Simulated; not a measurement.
# ZrC: what the fields show

Input

```
crystal:
  lattice:
    - [0.0, 2.365, 2.365]
    - [2.365, 0.0, 2.365]
    - [2.365, 2.365, 0.0]
  atoms:
    - { symbol: Zr, position: [0.5, 0.5, 0.5] }
    - { symbol: C, position: [0.0, 0.0, 0.0] }
basis:
  ecutwfc: 517.016338673772
kpoints:
  mp_grid:
    grid: [12, 12, 12]
scf:
  occupations:
    method: methfessel_paxton
    width: 0.05
relax:
  f_tol: 0.005
  max_steps: 100
  cell:
    p_target: 20.0
    stress_tol: 0.1
output:
  write_density: true
  volumetric_format: npy
  elf: true
```

Command:

```sh
python vcrelax.py
```

Below, planes, directions and counts refer to the conventional cell (a = 4.59 Å, b = 4.59 Å, c = 4.59 Å, α = 90.00°, β = 90.00°, γ = 90.00°).

The fields are those of the run's last geometry, not of the input's.

Space group Fm-3m; computed pressure about 20 GPa in this cell.

Computed with an electronic-structure code, DFT PBE, plane waves, PAW.

In a PAW calculation such maps are meaningful between the atoms, not at the nuclei.

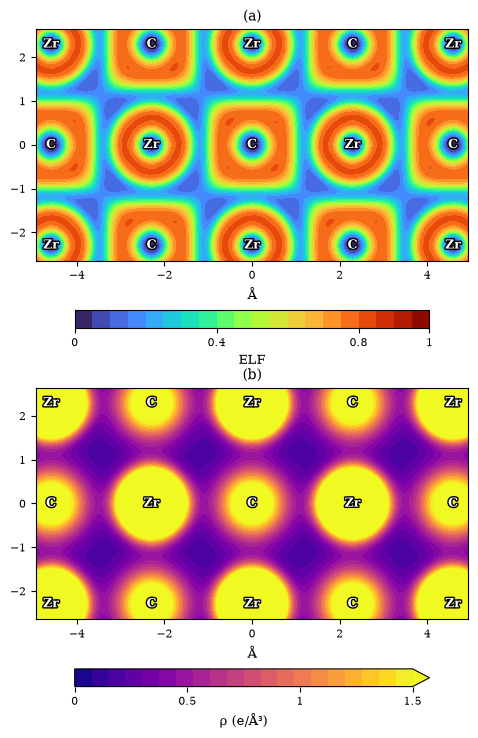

Figure 1. (a) ELF; (b) valence electron density on the (010) plane of the conventional cell.

### Interpret the plot.

Atoms in the plane: Zr and C.
Zr–C (2.29 Å): ρ is about 0.5 e/Å³ halfway; the ELF peaks at about 0.80 in the valence shell of C, 0.7 Å from its nucleus, and drops to about 0.25 between the two atoms; no shared electron pair shows on this line.
Between the atoms the lowest density in this plane is 0.18 e/Å³.
The features right at Zr lie inside the PAW spheres, where the map follows smoothed inner orbitals and isn't to be read closely.

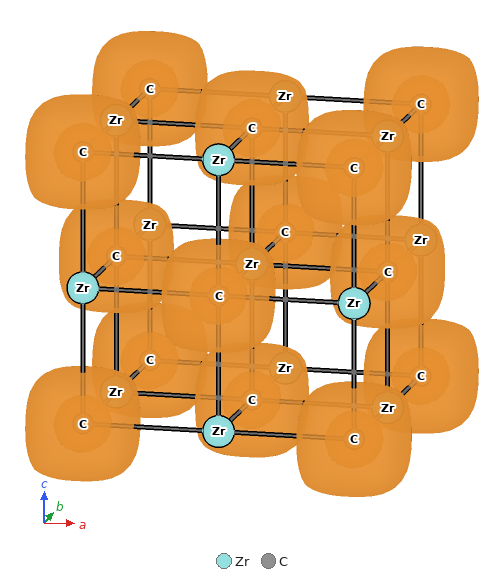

Figure 2. Isosurface of the electron localisation function at 0.65 (orange), seen slightly off an axis. Only the valence region is drawn (cores and ρ < 0.01 e/Å³ removed). Sticks mark near contacts.

### Identify the bonds, lone pairs and shells in this picture.

At this value the surface marks out four regions wrapped around C (the valence shell of each), counted in one cell of 8 atoms. Regions shared between cells count once.

Run time: the run behind this (2 atoms in its input) took 9.6 s of wall time on one thread of Arm Neoverse V1. The host was shared with other jobs. The program was a development build.
